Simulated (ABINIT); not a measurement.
**Quasiparticle gap of SnSe2 (P-3m1) in ABINIT**

How does a plane-wave GW calculation on SnSe2 (P-3m1) run from the first input to the gap?

Method: PBE and many-body steps on it, plane waves, in ABINIT 10.8.3.

**The experiments to reproduce.**

- Gap 1.21 ± 0.04 eV: quasiparticle gap from STS band edges on large flat area; scanning tunneling spectroscopy, log dI/dV edge fit; 77.6 K; bulk crystal (n-type SnSe2 region of partially converted crystal) (“Lateral heterostructures formed by thermally converting n-type SnSe2 to p-type SnSe”, 2018, arxiv:1804.01202).

- Gap 1 eV: indirect gap from optical absorption (approximate); optical absorption; bulk crystal (quoted in “Lateral heterostructures formed by thermally converting n-type SnSe2 to p-type SnSe”, 2018, arxiv:1804.01202).

- Gap 1.207 eV: direct band-edge excitonic transition; piezoreflectance; 300 K; bulk crystal (CVT-grown single crystal) (“Temperature Dependent Excitonic Transition Energy and Enhanced Electron-Phonon Coupling in Layered Ternary SnS2-xSex Semiconductors with Fully Tunable Stoichiometry”, 2021, pmc:8069899).

This is a report of a sequence of runs, with most program output left out.

**1. Set-up**

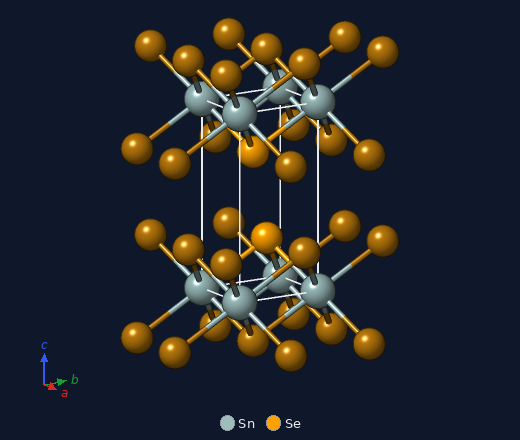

Start, viewed slightly off an axis; tin teal, selenium orange. Some periodic images of atoms are drawn too.

The cell and positions come from the Crystallography Open Database and are kept as given unless a step says otherwise.

**2. Ground state**

This step: ABINIT 10.8.3; DFT, PBE with spin-orbit coupling, plane waves, norm-conserving pseudopotentials.

The ground-state density comes first.

run.abi

```
acell 3*1.0 Angstrom
rprim 
  3.810999999987 0.000000000003 0.000000000000
  -1.905499999996 3.300422813810 0.000000000000
  0.000000000000 0.000000000000 6.136000000000
ntypat 2
znucl 50 34
natom 3
typat 1 2 2
xred 
  0.000000000000 0.000000000000 0.000000000000
  0.333333333333 0.666666666667 0.249000000000
  0.666666666667 0.333333333333 0.751000000000
pp_dirpath "pseudos"
pseudos "Sn.upf, Se.upf"
ecut 48
nspinor 2
ngkpt 6 6 4
nshiftk 1
shiftk 0 0 0
kptopt 1
chksymbreak 0
nband 80
occopt 1
tolvrs 1e-08
nstep 60
prtwf 0
indata_prefix "in"
outdata_prefix "out"
tmpdata_prefix "tmp"
```

The run is started by

```bash
$ OMP_NUM_THREADS=1 mpirun -n 4 abinit run.abi > log
```

Wall time 10 min (4 MPI ranks of Arm Neoverse V1, shared host); peak memory 0.95 GiB; 41 min of CPU time.

Numbers from this step:

```
total energy               : -24436.0478 eV
gap                        : 0.7744 eV
k of the valence top       : 0, 0, 0
k of the conduction bottom : 0.5, 0, 0.25
least direct gap           : 1.056 eV
pressure                   : 4.277 GPa
```

The gap is indirect, with the least direct gap 0.28 eV higher.

The cutoff was set for levels, not for stress, so the pressure can be off by some GPa.

**3. Bands along the symmetry lines**

Levels along a band path, at the cheap level, show where the edges lie and whether the meshes to come will hold them.

run.abi

```
acell 3*1.0 Angstrom
rprim 
  3.810999999987 0.000000000003 0.000000000000
  -1.905499999996 3.300422813810 0.000000000000
  0.000000000000 0.000000000000 6.136000000000
ntypat 2
znucl 50 34
natom 3
typat 1 2 2
xred 
  0.000000000000 0.000000000000 0.000000000000
  0.333333333333 0.666666666667 0.249000000000
  0.666666666667 0.333333333333 0.751000000000
pp_dirpath "pseudos"
pseudos "Sn.upf, Se.upf"
ecut 48
nspinor 2
iscf -2
irdden 1
kptopt 0
nkpt 39
kpt 
  0.00000000 0.00000000 0.00000000
  0.12500000 0.00000000 0.00000000
  0.25000000 0.00000000 0.00000000
  0.37500000 0.00000000 0.00000000
  0.50000000 0.00000000 0.00000000
  0.45833333 0.08333333 0.00000000
  0.41666666 0.16666666 0.00000000
  0.37500000 0.25000000 0.00000000
  0.33333333 0.33333333 0.00000000
  0.25000000 0.25000000 0.00000000
  0.16666666 0.16666666 0.00000000
  0.08333333 0.08333333 0.00000000
  0.00000000 0.00000000 0.00000000
  0.00000000 0.00000000 0.12500000
  0.00000000 0.00000000 0.25000000
  0.00000000 0.00000000 0.37500000
  0.00000000 0.00000000 0.50000000
  0.12500000 0.00000000 0.50000000
  0.25000000 0.00000000 0.50000000
  0.37500000 0.00000000 0.50000000
  0.50000000 0.00000000 0.50000000
  0.45833333 0.08333333 0.50000000
  0.41666666 0.16666666 0.50000000
  0.37500000 0.25000000 0.50000000
  0.33333333 0.33333333 0.50000000
  0.25000000 0.25000000 0.50000000
  0.16666666 0.16666666 0.50000000
  0.08333333 0.08333333 0.50000000
  0.00000000 0.00000000 0.50000000
  0.50000000 0.00000000 0.50000000
  0.50000000 0.00000000 0.37500000
  0.50000000 0.00000000 0.25000000
  0.50000000 0.00000000 0.12500000
  0.50000000 -0.00000000 0.00000000
  0.33333333 0.33333333 0.50000000
  0.33333333 0.33333333 0.37500000
  0.33333333 0.33333333 0.25000000
  0.33333333 0.33333333 0.12500000
  0.33333333 0.33333333 0.00000000
istwfk *1
nband 86
nbdbuf 6
tolwfr 1e-08
nstep 40
prtwf 0
prtvol 0
indata_prefix "in"
outdata_prefix "out"
tmpdata_prefix "tmp"
```

Run time: 7.1 min. Hardware: 4 MPI ranks; peak memory 1.2 GiB.

This step gave:

```yaml
gap: 0.7293 eV
k_of_the_valence_top: 0.125, 0, 0
k_of_the_conduction_bottom: 0.5, 0, 0.375
least_direct_gap: 1.056 eV
```

The gap is 0.729 eV, −0.045 eV from the run before at this level.

The electronic bands at the labelled points (eV, zero at the top of the highest filled band):

```tsv
point	band 67	band 68	band 69	band 70	band 71	band 72	band 73	band 74
Γ	-0.33	-0.33	-0.02	-0.02	1.04	1.04	2.85	2.85
M	-1.29	-1.29	-0.37	-0.37	1.10	1.10	3.72	3.72
K	-1.62	-1.62	-1.57	-1.57	1.36	1.36	6.47	6.47
Γ	-0.33	-0.33	-0.02	-0.02	1.04	1.04	2.85	2.85
A	-0.45	-0.45	-0.18	-0.18	2.39	2.39	2.81	2.81
L	-0.99	-0.99	-0.70	-0.70	0.81	0.81	4.19	4.19
H	-0.49	-0.49	-0.40	-0.40	2.48	2.48	4.58	4.58
A	-0.45	-0.45	-0.18	-0.18	2.39	2.39	2.81	2.81
jump to L	-0.99	-0.99	-0.70	-0.70	0.81	0.81	4.19	4.19
M	-1.29	-1.29	-0.37	-0.37	1.10	1.10	3.72	3.72
jump to H	-0.49	-0.49	-0.40	-0.40	2.48	2.48	4.58	4.58
K	-1.62	-1.62	-1.57	-1.57	1.36	1.36	6.47	6.47
```

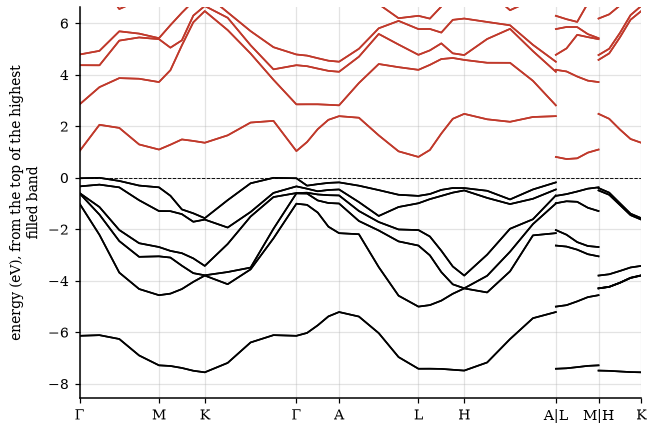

Electronic bands along the path; lines of filled and empty bands in two colours.

**4. Empty states on the mesh, 3×3×2 mesh, 228 bands**

The sums over transitions need many empty states on a uniform mesh; this step solves for them.

run.abi

```
acell 3*1.0 Angstrom
rprim 
  3.810999999987 0.000000000003 0.000000000000
  -1.905499999996 3.300422813810 0.000000000000
  0.000000000000 0.000000000000 6.136000000000
ntypat 2
znucl 50 34
natom 3
typat 1 2 2
xred 
  0.000000000000 0.000000000000 0.000000000000
  0.333333333333 0.666666666667 0.249000000000
  0.666666666667 0.333333333333 0.751000000000
pp_dirpath "pseudos"
pseudos "Sn.upf, Se.upf"
ecut 48
nspinor 2
ngkpt 3 3 2
nshiftk 1
shiftk 0 0 0
kptopt 1
chksymbreak 0
iscf -2
irdden 1
istwfk *1
nband 228
nbdbuf 20
tolwfr 1e-09
nstep 60
prtvol 0
indata_prefix "in"
outdata_prefix "out"
tmpdata_prefix "tmp"
```

The job ended after 6.3 min (4 MPI ranks; peak memory 0.73 GiB; 25 min of CPU time).

This step gave:

| Property | Result |
| --- | --- |
| gap | 1.056 eV |
| k of the valence top | 0, 0, 0 |
| k of the conduction bottom | 0, 0, 0 |
| least direct gap | 1.056 eV |
| k points computed | 6 |
| lowest point of the top converged band, above the valence top | 46.14 eV |

On this mesh the gap is 1.056 eV. The earlier step found 0.774 eV, so this mesh misses an edge.

**5. Screening, 3×3×2 mesh, 208 bands, screening to 119.7 eV**

The RPA dielectric matrix is built and inverted for each q.

This step: RPA screening on PBE with spin-orbit coupling, plane waves, norm-conserving pseudopotentials.

Edit run.abi of step 4 so:

```diff
@@ -22,10 +22,11 @@
 chksymbreak 0
-iscf -2
-irdden 1
 istwfk *1
-nband 228
-nbdbuf 20
-tolwfr 1e-09
-nstep 60
-prtvol 0
+occopt 1
+irdwfk 1
+optdriver 3
+nband 208
+ecuteps 4.4
+inclvkb 0
+awtr 1
+symchi 1
 indata_prefix "in"
```

Elapsed: 3.4 min, on 4 MPI ranks; peak memory 3.2 GiB; 13 min of CPU time.

Numbers from this step:

| Property | Result |
| --- | --- |
| ε∞ with local fields, on this mesh, along the program's q direction | 23.58 |
| the same without local fields | 26.96 |
| plasma frequency | 35.36 eV |
| plane waves in the screening matrix | 245 |

Local fields lower ε∞ by 13 %. On a Γ-centred mesh this coarse the value itself is usually too large, while a short band sum pulls it down.

**6. Self-energy, 3×3×2 mesh, 208 bands, screening to 119.7 eV**

The self-energy is evaluated for the states that the input lists, and the levels follow from it, in one-shot runs by the linearised quasiparticle equation.

This step: G0W0 on PBE with spin-orbit coupling, plane waves, norm-conserving pseudopotentials.

Edit run.abi of step 5 so:

```diff
@@ -25,8 +25,15 @@
 irdwfk 1
-optdriver 3
+optdriver 4
 nband 208
+gwcalctyp 0
+ecutsigx 48
+symsigma 0
+nkptgw 1
+kptgw 
+  0.0000000000 0.0000000000 0.0000000000
+bdgw 
+  67 74
 ecuteps 4.4
-inclvkb 0
-awtr 1
-symchi 1
+irdscr 1
+ppmodel 1
 indata_prefix "in"
```

Run time: 67 s. Hardware: 4 MPI ranks; peak memory 3 GiB.

This step gave:

| Item | Value |
| --- | --- |
| G0W0 gap on the points computed | 1.599 eV |
| starting gap on the mesh | 1.056 eV |
| k of the valence top | 0, 0, 0 |
| k of the conduction bottom | 0, 0, 0 |
| Z at the valence top | 0.794 |
| Z at the conduction bottom | 0.812 |
| least direct G0W0 gap on the computed points | 1.599 eV |

The gap on the mesh goes from 1.06 eV to 1.60 eV, a correction of +0.54 eV. The start differs from the 0.77 eV found before because the two sample other k points.

Limits: finite bands, cutoff and mesh; screening head approximate; coarse k mesh. v1 is the top filled band, c1 the lowest empty one. The levels before and after the correction (eV, zero at the valence-band top of each column):

```tsv
	conduction bottom	valence top
Kohn-Sham	1.06	0.00
G0W0	1.60	0.00
```

```tsv
	level	energy (eV)
Kohn-Sham	Γ v4-v3	-0.315
Kohn-Sham	Γ v2-v1	0.000
Kohn-Sham	Γ c1-c2	1.056
Kohn-Sham	Γ c3-c4	2.870
G0W0	Γ v4-v3	-0.328
G0W0	Γ v2-v1	0.000
G0W0	Γ c1-c2	1.599
G0W0	Γ c3-c4	3.259
```

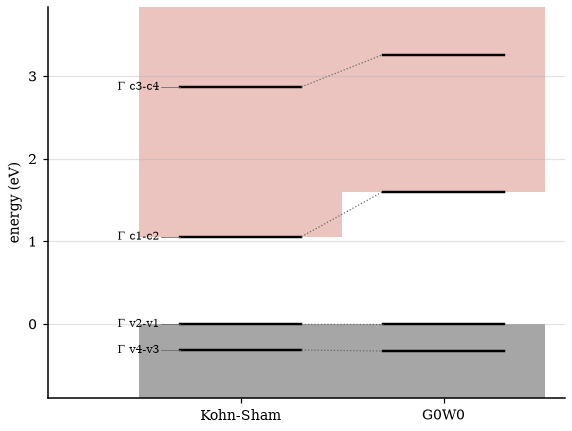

Levels before and after the correction. Shaded: valence and conduction bands.

**7. Where the time went**

Times are wall times on 4 MPI ranks of Arm Neoverse V1, shared host, good to a factor of about two.

```tsv
step	time	share	memory (GiB)
ground state	10 min	36 %	0.95
bands along the symmetry lines	7.1 min	25 %	1.2
empty states on the mesh	6.3 min	23 %	0.73
screening	3.4 min	12 %	3.2
self-energy	67 s	4 %	3.0
```

**8. What came out**

| Property | Result |
| --- | --- |
| PBE gap | 0.73 eV, indirect |
| G0W0 gap on the mesh | 1.60 eV |
| G0W0 gap over the zone (rigid shift) | 1.27 eV |
| GW settings | 3×3×2 mesh, 208 bands, screening to 119.7 eV, Godby-Needs plasmon pole |
| known limits | not at the basis limit; screening head approximate; coarse k mesh |

In words: G0W0 moves the gap on the mesh from 1.06 eV to 1.60 eV (+0.54 eV), with Z of 0.79 and 0.81 at the edges. The mesh misses the band edges by 0.33 eV in all; a rigid shift gives 1.27 eV for the zone. Local fields lower the RPA ε∞ on this mesh from 26.96 to 23.58; a Γ-centred mesh this coarse tends to raise both, most where the direct gap is narrow, while a short band sum lowers them. Only 1 of the mesh's irreducible points was corrected, so a valley elsewhere could overtake. Against experiment, by G0W0@PBE: the gap of 1.27 eV lies +0.06 eV from the measured 1.21 ± 0.04 eV (electronic, 77.6 K, 2018); the gap of 1.27 eV lies +0.27 eV from the measured 1 eV (indirect, quoted 2018); the gap of 1.27 eV lies +0.06 eV from the measured 1.207 eV (exciton, 300 K, 2021). An exciton line or allowed optical edge lies below the quasiparticle gap by the binding energy; a forbidden edge can push the onset above it. The calculation has static nuclei and no excitons; a measured gap holds zero-point and thermal motion, which mostly lowers it. Bands and cutoff are finite, so the gap is not at the basis limit. The miss can reach some tenths of an eV and take either sign; the mesh is an error of its own. In the G0W0 run levels were corrected at 1 k point alone, so a gap called «on the mesh» is the least over those, and an edge elsewhere would be missed. A denser mesh or path gives a starting gap of 0.73 eV: the GW mesh misses a band edge, so its gaps are not the fundamental one. The 3×3×2 mesh is coarse for this cell, which bears on the long-range parts of exchange and screening. The long-wavelength limit of the screening leaves out the non-local commutator, which shifts ε∞.

[Paths, hosts, dates, memory and timing lines, banners, echoed tables and standing remarks are left out of the program output.]

[Logs are printed without paths, hosts, clocks, repeated set-up lines and the standing remarks that a program may print on its own settings, such as how far it seeks lower states.]

[Runs of the session that timed out or met a known fault of the program may be left out.]

[Hosts, paths, dates, database ids (printed as entryN), source tags and the programs' standing remarks are cut or masked in the printed files.]

[G0W0 gaps are taken among the corrected bands and points alone; a level outside them can change the order at an edge.]

[Where the unnamed code stands beside ABINIT at settings called matched, ABINIT's density can come from a denser mesh and the files from another edition; pairs whose starting gaps differed by over 0.03 eV were left out, so agreement reads better than it is.]
